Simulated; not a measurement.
# BAs (F-43m): modes against uniaxial strain along [001], part 3 of 3

Aim: how do the optical modes of BAs (F-43m) shift and split under this strain?

DFT PBE, scalar-relativistic, plane waves, PAW; PAW set soft_1.

So far, mean high-frequency dielectric constant: step 4 (zone-centre response at rest) 9.86; step 6 (strain 4 %) 10.0.

### Step 8. Zone-centre modes of the member: uniaxial strain of -4 % along [001]

The zone-centre modes follow for uniaxial strain of -4 % along [001], with the response to a field.

Input file input.yaml:

```yaml
crystal:
  lattice:
    - [0.0, 2.4258573151, 2.308477451]
    - [2.4258573151, 0.0, 2.308477451]
    - [2.4258573151, 2.4258573151, 0.0]
  atoms:
    - { symbol: B, position: [0.0, 0.0, 0.0] }
    - { symbol: As, position: [0.75, 0.75, 0.75] }
kpoints:
  mp_grid: { grid: [12, 12, 12] }
hamiltonian:
  xc: pbe
  pseudopotentials: { kind: paw, paw: { folder: soft_1 } }
scf:
  occupations: { method: fixed }
output:
  eigenvalues: true
phonons:
  method: dfpt
  dielectric: true
  rigid_motions: translations
```

On the command line:

```bash
$ dft run input.yaml --threads 4 --pin off --max-ram 10240MiB --backend cpu --events-out ev --progress --plain --runs-dir out
```

Numbers of over 12 decimals in the logs are rounded to 6 here.

What it wrote:

```text
[...]
Crystal: 2 atoms, lattice volume = 27.170 Å³
Basis set: ecut = 420 eV, 535 PW (Γ), exchange–correlation on 48×48×48 points (8 copies of the dense FFT grid, shifted against one another)
Bands: 13, of which v1, the nominal top of the filled ones, is band 9 counted from 1 (8 counted from 0)
Symmetry: 8 space group operations
k-points: 868 of 1728 (irreducible under 1 space group operation, time reversal used)
[...]
optical modes at Γ + LO–TO along q̂ = [1.0000, 0.0000, 0.0000]:
      ω (cm⁻¹)  modes    IR ((D/Å)²/amu)
[...]
optical modes at Γ + LO–TO along q̂ = [0.0000, 1.0000, 0.0000]:
      ω (cm⁻¹)  modes    IR ((D/Å)²/amu)
[...]
692.62      1             0.7297
        693.24      1             0.5596
  optical modes at Γ + LO–TO along q̂ = [0.0000, 0.0000, 1.0000]:
      ω (cm⁻¹)  modes    IR ((D/Å)²/amu)
        690.10      2             1.1192
        697.06      1             0.7297
[key lines of the parts left out:]
SCF converged after 9 iterations
Free energy (F): -5012.078109 eV
Fermi energy:    11.053101 eV
```

The job ended after 67 s (4 threads of Arm Neoverse V2, shared host; peak memory 1.4 GiB; 4.2 min of CPU time).

This step gave:

| Property | Result |
| --- | --- |
| sum-rule residual before enforcement | 4.18e-5 eV/Å² |
| miss of the charge sum rule | 3.32e-4 e |
| estimated error of the dielectric tensor | 0.02832 |
| estimated error of the Born charges | 0.01589 e |
| highest optical mode at the zone centre (no LO-TO term) | 692.6 cm⁻¹ |
| lowest optical zone-centre mode | 690.1 cm⁻¹ |
| mean high-frequency dielectric constant | 9.831 |
| largest Born charge (third of the trace) | -0.5013 e |
| mean static dielectric constant | 9.933 |
| top of the zone-centre spectrum with the field | 697.1 cm⁻¹ |

Without the LO-TO term. Patterns of degenerate modes are one choice out of their space. Modes at Γ, with each element's share of the kinetic energy:

```csv
mode,frequency (cm⁻¹),symmetry,B %,As %
1,0.0,acoustic,13,87
2,0.0,acoustic,13,87
3,0.0,acoustic,13,87
4,690.1,E,87,13
5,690.1,E,87,13
6,692.6,B2,87,13
```

Transverse modes. Lines of the infrared spectrum (strongest = 100):

```csv
position (cm⁻¹),label,relative intensity
690,E,100
693,B2,65
```

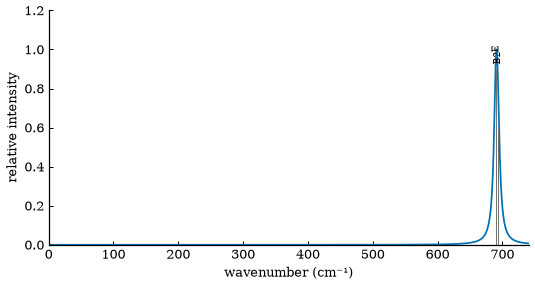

The infrared spectrum, broadened with Lorentzians of width 8 cm⁻¹; bars mark the lines.

Without the LO-TO term the lowest optical mode is real, 690 cm⁻¹, and the highest lies at 692.6 cm⁻¹.

### Step 9. The series together

The members are set side by side, also those not shown above.

Stress is positive in compression; energies are extrapolated to zero smearing, and E0 is that at rest; the axis is the direction of the strain; the edges not held and the atoms are relaxed in each cell. State of the crystal along the series:

```csv
strain (%),stress along the axis (GPa),free strain along [100] (%),free strain along [010] (%),E - E0 (meV/atom),gap on mesh (eV),ε∞ along the axis,"ε∞ across the axis, mean",ε0 along the axis,"ε0 across the axis, mean","largest Born charge in size, a third of the trace (e)","top mode with the field, highest of q along x, y and z (cm⁻¹)"
-4,9.526,0.8813,0.8813,16.85,0.4601,9.277,10.11,9.397,10.2,0.5013,697.1
-3,7.191,0.639,0.639,9.489,0.6513,9.407,10.03,9.517,10.12,0.4887,693.5
-2,4.819,0.4113,0.4113,4.22,0.8407,9.547,9.962,9.647,10.05,0.4744,689.5
-1,2.42,0.198,0.198,1.058,1.028,9.698,9.905,9.787,9.988,0.4586,685
0,-5.96e-5,0,0,0,1.213,9.859,9.859,9.938,9.938,0.4413,679.9
1,-2.429,-0.1845,-0.1845,1.055,1.132,10.03,9.822,10.1,9.898,0.4226,675.8
2,-4.859,-0.3561,-0.3561,4.202,1.053,10.21,9.795,10.27,9.866,0.4021,671.4
3,-7.282,-0.5143,-0.5143,9.425,0.9772,10.4,9.777,10.45,9.844,0.3806,666.8
4,-9.691,-0.6593,-0.6593,16.7,0.9037,10.6,9.769,10.64,9.831,0.3577,661.9
```

Without the LO-TO term; optical modes are counted from below at rest and tracked from member to member by their patterns, and modes that stay within 0.3 cm⁻¹ of each other stand once; labels, where given, are those at rest; the edges not held and the atoms are relaxed in each cell. Optical modes along the series:

```csv
strain (%),"optical mode 1 T2, singlet (cm⁻¹)","optical mode 2 T2, doublet (cm⁻¹)"
-4,692.6,690.1
-3,689.5,687.4
-2,685.9,684.3
-1,681.8,680.9
0,677.2,677.2
1,672.1,673.2
2,666.5,669
3,660.5,664.5
4,653.9,659.8
```

Value and slope at zero strain of a cubic (a lower polynomial where under five rows exist) through the rows within 2 % of rest. Slopes at rest:

```csv
mode,frequency (cm⁻¹),shift per percent of strain (cm⁻¹),shift per GPa of compressive stress (cm⁻¹)
"optical mode 1 T2, singlet",677.2,-4.86,2
"optical mode 2 T2, doublet",677.2,-3.86,1.59
```

### Step 10. What came out

| Item | Value |
| --- | --- |
| members | 9 |
| highest optical mode at the zone centre (no LO-TO term), at rest | 677.2 cm⁻¹ |
| Young’s modulus along [001] | 243 GPa |
| optical mode 1 T2, singlet, shift per percent | -4.86 cm⁻¹ |
| optical mode 2 T2, doublet, shift per percent | -3.86 cm⁻¹ |

What this shows: The stress changes by 2.43 GPa for each percent, a Young’s modulus of 243 GPa along [001]. For each percent the free edge responds with -0.19 %. The strain lowers the symmetry: the level at 677.2 cm⁻¹ splits, into 692.6 and 690.1 cm⁻¹ at -4 %. The fastest shift in the table of slopes is -4.9 cm⁻¹ for each percent (optical mode 1 T2, singlet), or 2.0 cm⁻¹ for each GPa of compressive stress. For small strain, the measured shift of a line that Raman or infrared light can see, divided by its slope, estimates the stress, if the state of stress is of this kind. For infrared-active modes these slopes hold for the transverse lines; longitudinal ones carry the field and shift otherwise. These are harmonic frequencies at zero temperature: anharmonic shifts, linewidths and thermal expansion are left out. Only the zone centre was solved, so an instability at another wavevector cannot show here.

[Logs are printed without paths, hosts, clocks, repeated set-up lines and the standing remarks that a program may print on its own settings, such as how far it seeks lower states.]

[Hosts, paths, dates, database ids (printed as entryN), source tags and the programs' standing remarks are cut or masked in the printed files.]
